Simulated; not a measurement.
# MgO (Fm-3m): O_i (8-fold void), q = −1

Aim: the structure, spin and electronic states of O_i (8-fold void) in MgO (Fm-3m) with charge −1. The model is a cell of 54 host atoms with 1 O put in.

Main program and level: unnamed code; plane-wave PAW DFT, r2SCAN; relaxation and single points of a defect supercell at fixed charge in a uniform background.

### 1. Set-up

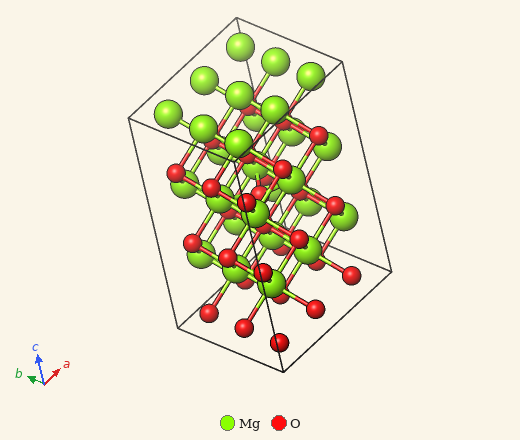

Start, viewed slightly off an axis; magnesium green, oxygen red. Bonds to atoms that aren't drawn are left out.

The cell holds 55 atoms: 27 Mg and 28 O. Its edges and angles: a = 8.925 Å, b = 8.925 Å, c = 8.925 Å, α = 60.0°, β = 60.0°, γ = 60.0°. It derives from MgO (space group Fm-3m). Nearest the centre at fractional (0.250, 0.250, 0.917): O55 at 0.00 Å, Mg25 at 1.82 Å, O2 at 1.82 Å, Mg19 at 1.82 Å, O24 at 1.82 Å, O12 at 1.82 Å, Mg7 at 1.82 Å, Mg29 at 1.82 Å. The cell carries charge −1.

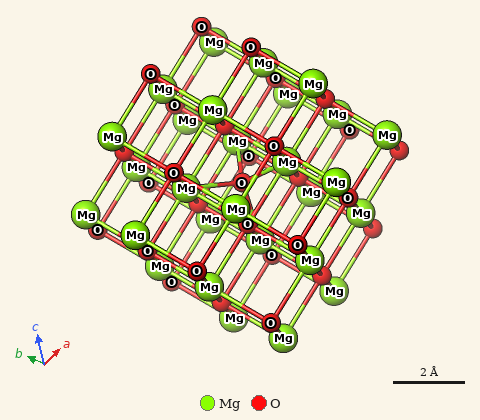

The atoms within 5 Å of the centre.

Screening for the image-charge correction: ε∞ = 3.24, ε0 = 10.37, from a response run on this crystal (DFPT, PBEsol) at that run's own cell.

The cell's shortest repeat is 8.9 Å.

The run is spin-polarised, with the moment locked to 1 μB.

### 2. Relaxation, r2SCAN

Each atom starts 0.05 Å or so off its site in a random direction: a symmetric start keeps its symmetry, and would miss off-centre moves and Jahn–Teller distortions. Forces are taken at one point at (¼, ¼, ¼). The cell holds 1 electron more than the neutral one, with a uniform background that keeps it neutral on the whole. The electron count is odd, so at least one spin is unpaired; this run locks the moment at 1 μB.

File qm1_M1.relax/input.yaml:

```yaml
crystal:
  lattice:
    - [0.0, 6.31124291, 6.31124291]
    - [6.31124291, 0.0, 6.31124291]
    - [6.31124291, 6.31124291, 0.0]
  atoms:
    - { symbol: Mg, position: [0.0, 0.0, 0.0] }
    - { symbol: O, position: [0.16666667, 0.16666667, 0.16666667] }
    - { symbol: Mg, position: [0.0, 0.0, 0.33333333] }
    - { symbol: O, position: [0.16666667, 0.16666667, 0.5] }
    - { symbol: Mg, position: [0.0, 0.0, 0.66666667] }
    - { symbol: O, position: [0.16666667, 0.16666667, 0.83333333] }
    - { symbol: Mg, position: [0.0, 0.33333333, 0.0] }
    - { symbol: O, position: [0.16666667, 0.5, 0.16666667] }
    - { symbol: Mg, position: [0.0, 0.33333333, 0.33333333] }
    - { symbol: O, position: [0.16666667, 0.5, 0.5] }
    - { symbol: Mg, position: [0.0, 0.33333333, 0.66666667] }
    - { symbol: O, position: [0.16666667, 0.5, 0.83333333] }
    - { symbol: Mg, position: [0.0, 0.66666667, 0.0] }
    - { symbol: O, position: [0.16666667, 0.83333333, 0.16666667] }
    - { symbol: Mg, position: [0.0, 0.66666667, 0.33333333] }
    - { symbol: O, position: [0.16666667, 0.83333333, 0.5] }
    - { symbol: Mg, position: [0.0, 0.66666667, 0.66666667] }
    - { symbol: O, position: [0.16666667, 0.83333333, 0.83333333] }
    - { symbol: Mg, position: [0.33333333, 0.0, 0.0] }
    - { symbol: O, position: [0.5, 0.16666667, 0.16666667] }
    - { symbol: Mg, position: [0.33333333, 0.0, 0.33333333] }
    - { symbol: O, position: [0.5, 0.16666667, 0.5] }
    - { symbol: Mg, position: [0.33333333, 0.0, 0.66666667] }
    - { symbol: O, position: [0.5, 0.16666667, 0.83333333] }
    - { symbol: Mg, position: [0.33333333, 0.33333333, 0.0] }
    - { symbol: O, position: [0.5, 0.5, 0.16666667] }
    - { symbol: Mg, position: [0.33333333, 0.33333333, 0.33333333] }
    - { symbol: O, position: [0.5, 0.5, 0.5] }
    - { symbol: Mg, position: [0.33333333, 0.33333333, 0.66666667] }
    - { symbol: O, position: [0.5, 0.5, 0.83333333] }
    - { symbol: Mg, position: [0.33333333, 0.66666667, 0.0] }
    - { symbol: O, position: [0.5, 0.83333333, 0.16666667] }
    - { symbol: Mg, position: [0.33333333, 0.66666667, 0.33333333] }
    - { symbol: O, position: [0.5, 0.83333333, 0.5] }
    - { symbol: Mg, position: [0.33333333, 0.66666667, 0.66666667] }
    - { symbol: O, position: [0.5, 0.83333333, 0.83333333] }
    - { symbol: Mg, position: [0.66666667, 0.0, 0.0] }
    - { symbol: O, position: [0.83333333, 0.16666667, 0.16666667] }
    - { symbol: Mg, position: [0.66666667, 0.0, 0.33333333] }
    - { symbol: O, position: [0.83333333, 0.16666667, 0.5] }
    - { symbol: Mg, position: [0.66666667, 0.0, 0.66666667] }
    - { symbol: O, position: [0.83333333, 0.16666667, 0.83333333] }
    - { symbol: Mg, position: [0.66666667, 0.33333333, 0.0] }
    - { symbol: O, position: [0.83333333, 0.5, 0.16666667] }
    - { symbol: Mg, position: [0.66666667, 0.33333333, 0.33333333] }
    - { symbol: O, position: [0.83333333, 0.5, 0.5] }
    - { symbol: Mg, position: [0.66666667, 0.33333333, 0.66666667] }
    - { symbol: O, position: [0.83333333, 0.5, 0.83333333] }
    - { symbol: Mg, position: [0.66666667, 0.66666667, 0.0] }
    - { symbol: O, position: [0.83333333, 0.83333333, 0.16666667] }
    - { symbol: Mg, position: [0.66666667, 0.66666667, 0.33333333] }
    - { symbol: O, position: [0.83333333, 0.83333333, 0.5] }
    - { symbol: Mg, position: [0.66666667, 0.66666667, 0.66666667] }
    - { symbol: O, position: [0.83333333, 0.83333333, 0.83333333] }
    - { symbol: O, position: [0.25, 0.25, 0.916667] }
  host:
    repeats: [3, 3, 3]
    atoms:
      - { symbol: Mg, position: [0.0, 0.0, 0.0] }
      - { symbol: O, position: [0.5, 0.5, 0.5] }
total_charge: -1
basis:
  ecutwfc: 500
  xc_grid: 2
hamiltonian:
  xc: r2scan
  pseudopotentials: { kind: paw, paw: { folder: soft_1 } }
kpoints:
  mp_grid: { grid: [1, 1, 1], shift: [0.25, 0.25, 0.25] }
magnetization:
  spin_polarized: true
  initial_magnetization: 1
  spin_locking: { lock_magnetization: hard }
scf:
  occupations: { method: fixed }
  max_iter: 80
output:
  forces: true
  charged_corrections:
    epsilon: 3.24
    static_epsilon: 10.37
    defect_position: [0.25, 0.25, 0.916667]
relax:
  f_tol: 0.02
  max_steps: 80
  random_displacement: { amplitude: 0.05, seed: 1720 }
checkpoint:
  write: "../qm1_M1.relax.run"
  compress: false
  write_wavefunctions: true
  write_every: 100000
```

On the command line:

```
$ dft run input.yaml --threads 4 --pin off --max-ram 15073MiB --backend cpu --events-out ev --progress --plain --runs-dir out
```

Numbers of over 12 decimals in the logs are rounded to 6 here.

The log of the run:

```text
[... repeated set-up lines and file paths are left out, and long positions are rounded to six places ...]
Warning: This run holds its total moment fixed (magnetization.spin_locking.lock_magnetization: hard) and mixes its density by anderson or broyden (scf.mixing.algorithm, typed or taken by auto). [...]
Engine: dft, aarch64-unknown-linux-gnu
Pseudopotentials: kind: paw
Pseudopotential: Mg, paw, valence charge 10, recommended cutoff 500 eV (meta_gga), soft_1/Mg.paw
Pseudopotential: O, paw, valence charge 6, recommended cutoff 500 eV (meta_gga), soft_1/O.paw
Functional definition: r2SCAN
  parameter k0 = 0.174
  parameter k1 = 0.065
  parameter a1 = 4.9479
  exchange = r2scan_x(k0 = k0, k1 = k1, a1 = a1)
  correlation = r2scan_c
Crystal: 55 atoms, lattice volume = 502.776 Å³
Basis set: ecut = 500 eV, 12675 PW (Γ), exchange–correlation on 144×144×144 points (8 copies of the dense FFT grid, shifted against one another)
Bands: 275, of which v1, the nominal top of the filled ones, is band 220 counted from 1 (219 counted from 0)
Symmetry: 1 space group operations
k-points: 1
Non-local potential: Mg, projectors of the file, l = 0: 3, l = 1: 2, l = 2: 1
Non-local potential: O, projectors of the file, l = 0: 2, l = 1: 2, l = 2: 1
PAW form: soft (Blöchl's): semilocal exchange-correlation on the pseudo side does not see the compensation charge
PAW frozen core: Mg, regenerated for the run's functional (the file was generated under x = pbe(κ = 0.804, μ = 0.219515), c = pbe(β = 0.066725))
PAW frozen core: O, regenerated for the run's functional (the file was generated under x = pbe(κ = 0.804, μ = 0.219515), c = pbe(β = 0.066725))
PAW one-centre angular grid: Mg, 302 points (default); XC on 224 Gauss nodes
PAW one-centre angular grid: O, 302 points (default); XC on 160 Gauss nodes
Initial density: superposition of atomic densities (chi_scale 0.1, normalization cell, long waves kept (reshape's long-wave potential 0.31 eV rms))
Starting moments: Σ|m| = 1 μB on 55 of 55 sites
Initial wavefunctions: pseudopotential atomic-orbital guess
Functional: x = r2scan, c = r2scan; τ floored in thin density (d = 2e-4 eV/Å³)
SCF iter   1: F=—  HF=-67984.095442 eV  |F-HF|=—  |Δ(HF+E_count)|=         —  Δρ=4.22e-2 (↑3.88e-2 ↓4.22e-2)  dr2=1.66e1  dr2_τ=6.12e-1  dr2_m=5.24e-1  M=1.000 μB ∫|m|=1.055 μB  β_m=1.20  ethr=3.10e-3  ⟨swp⟩=4.0  Hψ=1586  notcnv=0  defer=106
preconditioner: auto → Resta (q_TF=auto, 2.667 Å⁻¹)  ε∞=3.1  [insulator: Δε(μ)=0.259 eV  Ē_g=16.932 eV  n_scr=168 (ndim 8)  ℏωp=24.7 eV  f_vac=0.000  ε∞_Penn≈3.1]
spin=Collinear: Resta preconditioning applied to the charge; magnetization (m = ρ↑ − ρ↓) channel mixes plain (no charge-response kernel on spin).
SCF iter   2: F=—  HF=-67990.766549 eV  |F-HF|=—  |Δ(HF+E_count)|=    6.67e0  Δρ=2.78e-2 (↑2.78e-2 ↓2.73e-2)  dr2=8.65e0  dr2_τ=8.99e-2  dr2_m=8.52e-3  M=1.000 μB ∫|m|=1.144 μB  β_m=1.20  ethr=3.10e-3  ⟨swp⟩=2.5  Hψ=816  notcnv=0  defer=107  κ⁻¹=1.0e0(r=1)
SCF iter   3: F=—  HF=-67994.429086 eV  |F-HF|=—  |Δ(HF+E_count)|=    3.66e0  Δρ=1.24e-2 (↑1.19e-2 ↓1.24e-2)  dr2=1.85e0  dr2_τ=3.28e-2  dr2_m=7.51e-3  M=1.000 μB ∫|m|=1.136 μB  β_m=1.20  ethr=1.97e-3  ⟨swp⟩=2.0  Hψ=828  notcnv=0  defer=105  κ⁻¹=1.9e-1(r=2)
SCF iter   4: F=—  HF=-67995.911843 eV  |F-HF|=—  |Δ(HF+E_count)|=    1.48e0  Δρ=4.52e-3 (↑4.36e-3 ↓4.52e-3)  dr2=1.70e-1  dr2_τ=4.14e-3  dr2_m=2.49e-3  M=1.000 μB ∫|m|=1.129 μB  β_m=1.20  ethr=4.21e-4  ⟨swp⟩=2.5  Hψ=979  notcnv=0  defer=107  κ⁻¹=1.9e-2(r=3)
SCF iter   5: F=—  HF=-67995.994655 eV  |F-HF|=—  |Δ(HF+E_count)|=   8.28e-2  Δρ=2.47e-3 (↑2.47e-3 ↓2.30e-3)  dr2=4.66e-2  dr2_τ=9.49e-4  dr2_m=7.27e-4  M=1.000 μB ∫|m|=1.123 μB  β_m=1.20  ethr=3.87e-5  ⟨swp⟩=2.0  Hψ=656  notcnv=0  defer=107  κ⁻¹=4.3e-3(r=4)
SCF iter   6: F=—  HF=-67996.016241 eV  |F-HF|=—  |Δ(HF+E_count)|=   2.16e-2  Δρ=8.32e-4 (↑7.80e-4 ↓8.32e-4)  dr2=5.89e-3  dr2_τ=1.42e-4  dr2_m=1.38e-4  M=1.000 μB ∫|m|=1.125 μB  β_m=1.20  ethr=1.06e-5  ⟨swp⟩=2.0  Hψ=900  notcnv=0  defer=107  κ⁻¹=1.2e-3(r=5)
SCF iter   7: F=—  HF=-67996.023488 eV  |F-HF|=—  |Δ(HF+E_count)|=   7.25e-3  Δρ=3.40e-4 (↑3.30e-4 ↓3.40e-4)  dr2=7.90e-4  dr2_τ=2.99e-5  dr2_m=7.70e-6  M=1.000 μB ∫|m|=1.125 μB  β_m=1.20  ethr=1.34e-6  ⟨swp⟩=2.0  Hψ=896  notcnv=0  defer=107  κ⁻¹=6.6e-5(r=6)
SCF iter   8: F=—  HF=-67996.025502 eV  |F-HF|=—  |Δ(HF+E_count)|=   2.01e-3  Δρ=1.70e-4 (↑1.70e-4 ↓1.70e-4)  dr2=2.03e-4  dr2_τ=8.12e-6  dr2_m=2.91e-6  M=1.000 μB ∫|m|=1.124 μB  β_m=1.20  ethr=1.80e-7  ⟨swp⟩=2.0  Hψ=898  notcnv=0  defer=107  κ⁻¹=2.0e-5(r=7)
SCF iter   9: F=—  HF=-67996.025989 eV  |F-HF|=—  |Δ(HF+E_count)|=   4.87e-4  Δρ=6.22e-5 (↑5.64e-5 ↓6.22e-5)  dr2=2.82e-5  dr2_τ=8.01e-7  dr2_m=6.25e-7  M=1.000 μB ∫|m|=1.124 μB  β_m=1.20  ethr=4.61e-8  ⟨swp⟩=2.0  Hψ=898  notcnv=0  defer=107  κ⁻¹=3.3e-6(r=8)
SCF iter  10: F=-67996.026028 eV  HF=-67996.026018 eV  |F-HF|=1.03e-5  |Δ(HF+E_count)|=   2.89e-5  Δρ=3.55e-5 (↑3.09e-5 ↓3.55e-5)  dr2=8.20e-6  dr2_τ=1.96e-7  dr2_m=1.29e-7  M=1.000 μB ∫|m|=1.124 μB  ethr=2.28e-9  ⟨swp⟩=4.0  Hψ=1549  notcnv=0
SCF 1 converged in 10 iterations: F = -67996.026028 eV  dr2 = 8.20e-6
  greatest PAW one-centre occupation: 1.000 electrons in one spin orbital (limit 2), on the Mg atom at site 6 (counted from 0), in its partial waves of l = 0
relax step   1: F+E_penalty+E_count = -67996.02602831 eV  Δ(F+E_penalty+E_count) = +0.000e0 eV  max|allowed force component| = 7.455e0 eV/Å  Δτ_max = 0.0000 Å  (10 SCF iters, dr2 threshold 1.00e-5 eV, accepted)
[... the SCF cycles and remarks between the steps are left out from here to the last step ...]
relax step   2: F+E_penalty+E_count = -68001.76286635 eV  Δ(F+E_penalty+E_count) = -5.737e0 eV  max|allowed force component| = 3.174e0 eV/Å  Δτ_max = 0.1956 Å  (7 SCF iters, dr2 threshold 1.00e-4 eV, accepted)
relax step   3: F+E_penalty+E_count = -68004.07537922 eV  Δ(F+E_penalty+E_count) = -2.313e0 eV  max|allowed force component| = 1.037e0 eV/Å  Δτ_max = 0.1951 Å  (7 SCF iters, dr2 threshold 1.00e-4 eV, accepted)
relax step   4: F+E_penalty+E_count = -68004.44447042 eV  Δ(F+E_penalty+E_count) = -3.691e-1 eV  max|allowed force component| = 8.161e-1 eV/Å  Δτ_max = 0.2000 Å  (8 SCF iters, dr2 threshold 1.00e-4 eV, accepted)
relax step   5: F+E_penalty+E_count = -68004.57356931 eV  Δ(F+E_penalty+E_count) = -1.291e-1 eV  max|allowed force component| = 3.042e-1 eV/Å  Δτ_max = 0.0801 Å  (7 SCF iters, dr2 threshold 7.11e-5 eV, accepted)
[...]
SCF iter   1: F=—  HF=-68004.747548 eV  |F-HF|=—  |Δ(HF+E_count)|=         —  Δρ=4.54e-4 (↑2.32e-4 ↓4.54e-4)  dr2=5.10e-4  dr2_τ=1.08e-3  dr2_m=3.06e-4  M=1.000 μB ∫|m|=1.158 μB  β_m=1.20  ethr=1.11e-6  ⟨swp⟩=5.0  Hψ=978  notcnv=0  defer=107
SCF iter   2: F=—  HF=-68004.748974 eV  |F-HF|=—  |Δ(HF+E_count)|=   1.43e-3  Δρ=1.75e-4 (↑1.75e-4 ↓1.59e-4)  dr2=1.72e-4  dr2_τ=5.65e-6  dr2_m=9.16e-6  M=1.000 μB ∫|m|=1.158 μB  β_m=1.20  ethr=1.16e-7  ⟨swp⟩=3.0  Hψ=815  notcnv=0  defer=107  κ⁻¹=1.0e0(r=1)
SCF iter   3: F=—  HF=-68004.749014 eV  |F-HF|=—  |Δ(HF+E_count)|=   3.96e-5  Δρ=1.16e-4 (↑1.11e-4 ↓1.16e-4)  dr2=8.91e-5  dr2_τ=2.05e-6  dr2_m=4.36e-7  M=1.000 μB ∫|m|=1.158 μB  β_m=1.20  ethr=3.92e-8  ⟨swp⟩=2.0  Hψ=668  notcnv=0  defer=94  κ⁻¹=1.9e-2(r=2)
SCF iter   4: F=—  HF=-68004.749623 eV  |F-HF|=—  |Δ(HF+E_count)|=   6.10e-4  Δρ=5.11e-5 (↑5.11e-5 ↓4.41e-5)  dr2=1.66e-5  dr2_τ=5.30e-7  dr2_m=4.22e-7  M=1.000 μB ∫|m|=1.158 μB  β_m=1.20  ethr=2.03e-8  ⟨swp⟩=2.0  Hψ=669  notcnv=0  defer=94  κ⁻¹=8.0e-3(r=3)
SCF iter   5: F=—  HF=-68004.749632 eV  |F-HF|=—  |Δ(HF+E_count)|=   8.66e-6  Δρ=1.96e-5 (↑1.70e-5 ↓1.96e-5)  dr2=3.23e-6  dr2_τ=8.82e-8  dr2_m=1.13e-7  M=1.000 μB ∫|m|=1.158 μB  β_m=1.20  ethr=3.78e-9  ⟨swp⟩=2.0  Hψ=881  notcnv=0  defer=94  κ⁻¹=1.1e-3(r=4)
SCF iter   6: F=—  HF=-68004.749633 eV  |F-HF|=—  |Δ(HF+E_count)|=   7.25e-7  Δρ=1.02e-5 (↑1.01e-5 ↓1.02e-5)  dr2=9.16e-7  dr2_τ=1.97e-8  dr2_m=1.24e-8  M=1.000 μB ∫|m|=1.158 μB  β_m=1.20  ethr=7.36e-10  ⟨swp⟩=2.0  Hψ=669  notcnv=0  defer=94  κ⁻¹=4.8e-4(r=5)
SCF iter   7: F=—  HF=-68004.749633 eV  |F-HF|=—  |Δ(HF+E_count)|=   3.72e-7  Δρ=6.06e-6 (↑5.40e-6 ↓6.06e-6)  dr2=2.78e-7  dr2_τ=5.11e-9  dr2_m=5.72e-9  M=1.000 μB ∫|m|=1.158 μB  β_m=1.20  ethr=2.09e-10  ⟨swp⟩=2.0  Hψ=667  notcnv=0  defer=94  κ⁻¹=4.4e-5(r=6)
SCF iter   8: F=-68004.749633 eV  HF=-68004.749633 eV  |F-HF|=1.20e-8  |Δ(HF+E_count)|=   6.39e-8  Δρ=1.37e-6 (↑1.29e-6 ↓1.37e-6)  dr2=1.49e-8  dr2_τ=5.14e-10  dr2_m=3.37e-10  M=1.000 μB ∫|m|=1.158 μB  ethr=2.28e-11  ⟨swp⟩=4.0  Hψ=1518  notcnv=0
SCF 10 converged in 8 iterations: F = -68004.749633 eV  dr2 = 1.49e-8
relax step  10: F+E_penalty+E_count = -68004.74963321 eV  Δ(F+E_penalty+E_count) = -7.355e-5 eV  max|allowed force component| = 1.885e-3 eV/Å  Δτ_max = 0.0075 Å  (8 SCF iters, accepted)
NSCF: frozen V_eff on 1 k-points
the band table was solved once a step of the walk had ended and its energy, with any forces and stress, was formed, with the checks that follow a solve (2242 applications of the Hamiltonian). They found nothing against the state; [...]
iter 1 solved again at ethr=3.39e-12 eV; its pass at ethr=3.10e-3 eV (dr2=1.49e-8 eV) is discarded
SCF iter   1: F=—  HF=-68004.749633 eV  |F-HF|=—  |Δ(HF+E_count)|=         —  Δρ=1.37e-6 (↑1.29e-6 ↓1.37e-6)  dr2=1.49e-8  dr2_τ=5.14e-10  dr2_m=3.39e-10  M=1.000 μB ∫|m|=1.158 μB  β_m=1.20  ethr=3.39e-12  ⟨swp⟩=1.0  Hψ=1532  notcnv=0
SCF iter   2: F=-68004.749633 eV  HF=-68004.749633 eV  |F-HF|=6.69e-9  |Δ(HF+E_count)|=   6.90e-9  Δρ=9.59e-7 (↑9.59e-7 ↓9.41e-7)  dr2=8.35e-9  dr2_τ=2.26e-10  dr2_m=1.03e-11  M=1.000 μB ∫|m|=1.158 μB  ethr=3.39e-12  ⟨swp⟩=2.5  Hψ=990  notcnv=0
SCF 11 converged in 2 iterations: F = -68004.749633 eV  dr2 = 8.35e-9
NSCF: frozen V_eff on 1 k-points
the band table was solved once a step of the walk had ended and its energy, with any forces and stress, was formed, with the checks that follow a solve (1578 applications of the Hamiltonian). They found nothing against the state; [...]
SCF converged after 2 iterations
Stability not checked: this state was not tested for a lower state beside it, because the mixer in use, unlike msr1, does not test its closes by its own steps (another_mixer; see scf.mixing.algorithm and scf.lower_state_search)
Magnetization: 1.0000 μB (220.0000 up, 219.0000 down)
Absolute magnetization: 1.1558 μB (∫|ρ↑−ρ↓|, with the PAW one-centre terms)
Spin contamination: 0.0061 ħ² per cell (⟨S²⟩ above its minimum at these occupations)
Per-site moments (μB) at R_I (Å): [(-0.000859902, 0.758934), (0.013467, 0.825031), (0.000139166, 0.844037), [... 52 left out ...]
Free energy (F): -68004.749633 eV
Harris-Foulkes:  -68004.749633 eV  (|F-HF|=6.69e-9)
Internal energy: -68004.749633 eV  (E = F + TS)
E sigma→0 (E₀):  -68004.749633 eV
Fermi energy:    10.725211 (↑ 10.725211, ↓ 9.162766) eV
--- Per-component energies (eV) ---
  E_band       = -8354.761836
  E_kinetic    = 6810.655702
  E_local      = -45933.153173  (includes V_loc(G=0)·N_el)
  E_nonlocal   = 6718.322116
  E_hartree    = 15291.058593
  E_xc         = -2751.305025
  E_vxc        = -3962.413371  (∫ρ·V_xc dr)
  E_paw        = -12832.356523  (= ΣΔE_a)
  E_vpaw       = -2822.516362  (= ΣTr[D̂ρ^β])
  E_aug_tail   = 0.007561  (compensation charges beyond the density's cutoff)
  E_vtau       = 252.218583  (kinetic-family band-sum trace: ∫τ·v_τ [+ j·A + Jᵃ·Aᵃ] dr)
  E_ewald      = -35306.376915
  E_core_change = -1.601969  (= ΣΔE_core)
  E_smearing   = -0.000000  (= −TS)
  E_closure    = 0.000000  (closes the sum)
  E_deformation_potential = -18.534421  (in the stress; not in F)
  Σ components = -68004.749633   (vs F -68004.749633, Δ=0.00e0)
--- Forces (eV/Å), atoms counted from 1 ---
  atom   1  Mg    -0.00093448    -0.00014346     0.00109184
  atom   2  O     -0.00089791    -0.00010075     0.00063395
  [... 3 atoms left out ...]
  atom   6  O      0.00041686     0.00123777     0.00087731
  atom   7  Mg    -0.00228821     0.00163131     0.00156096
  atom   8  O     -0.00052605     0.00061421     0.00045530
  [... 3 atoms left out ...]
  atom  12  O     -0.00094725     0.00057492     0.00004068
  [... 6 atoms left out ...]
  atom  19  Mg     0.00074458    -0.00157385     0.00156703
  [... 4 atoms left out ...]
  atom  24  O     -0.00015169    -0.00016659    -0.00001424
  atom  25  Mg    -0.00203394    -0.00114019    -0.00071117
  [... 3 atoms left out ...]
  atom  29  Mg     0.00063002     0.00157533    -0.00123421
  [... 25 atoms left out ...]
  atom  55  O     -0.00201415    -0.00100874    -0.00050280
  max |Σ_I F_I| component: 2.67e-2 eV/Å
--- Charged-cell corrections in eV (Makov–Payne, q = -1.000 e, ε = 10.370) ---
  F (periodic)     = -68004.749633  (uncorrected; the corrections below are reported, never added to it)
  E_corr1          = +0.252188  (monopole, q²α_M/2εL)
  F Makov-Payne    = -68004.497445  (F + E_corr1; no measured alignment; for a localised charge, not one spread in a band: unchecked)
  no potential alignment in this run, which stands beside a crystal: run the host's input off dft write-host-input, and read the two finished runs by dft place-levels (neither reads a slab, a wire or a sheet, whose cell leaves a vacuum)
--- Band table (eV) ---
  k-point 0 ↑: bands = ["-67.3506", "-67.3491", "-67.3486", "-67.3486", [... 267 left out ...] "21.5045", "21.5412", "21.5413", "21.9207"]
  k-point 0 ↓: bands = ["-67.3507", "-67.3491", "-67.3486", "-67.3486", [... 267 left out ...] "21.5072", "21.5450", "21.5451", "21.9270"]
--- Relaxed structure (10 steps of the walk, 10 accepted, 0 SCFs on fresh bases) ---
  F+E_penalty+E_count = -68004.74963321 eV   max|allowed force component| = 1.885e-3 eV/Å
  atoms:
    - { symbol: Mg, position: [-0.007813, -0.006001, 0.012137] }
    - { symbol: O, position: [0.164116, 0.165897, 0.187526] }
    [... 3 atoms left out ...]
    - { symbol: O, position: [0.124534, 0.126402, 0.793477] }
    - { symbol: Mg, position: [-0.009428, 0.343639, 0.010777] }
    - { symbol: O, position: [0.165451, 0.503369, 0.170504] }
    [... 3 atoms left out ...]
    - { symbol: O, position: [0.164110, 0.520370, 0.833041] }
    [... 6 atoms left out ...]
    - { symbol: Mg, position: [0.341848, -0.007637, 0.010789] }
    [... 4 atoms left out ...]
    - { symbol: O, position: [0.518566, 0.165901, 0.833050] }
    - { symbol: Mg, position: [0.329515, 0.331333, -0.001504] }
    [... 3 atoms left out ...]
    - { symbol: Mg, position: [0.341814, 0.343617, 0.659557] }
    [... 25 atoms left out ...]
    - { symbol: O, position: [0.209758, 0.211545, 0.878760] }
```

Elapsed: 4.5 min, on 4 threads of Arm Neoverse V1, shared host; peak memory 2.5 GiB.

(Part 1 of 2 ends here.)

[Logs are printed without paths, hosts, clocks, repeated set-up lines and the standing remarks that a program may print on its own settings, such as how far it seeks lower states.]

[Hosts, paths, dates, database ids (printed as entryN), source tags and the programs' standing remarks are cut or masked in the printed files.]

[A defect's name tells the site on which it was built; relaxed atoms can leave that site.]

[For some hosts the program warned that the k-mesh of the response run may be too coarse for force constants and the static dielectric constant; such warnings are not shown here.]
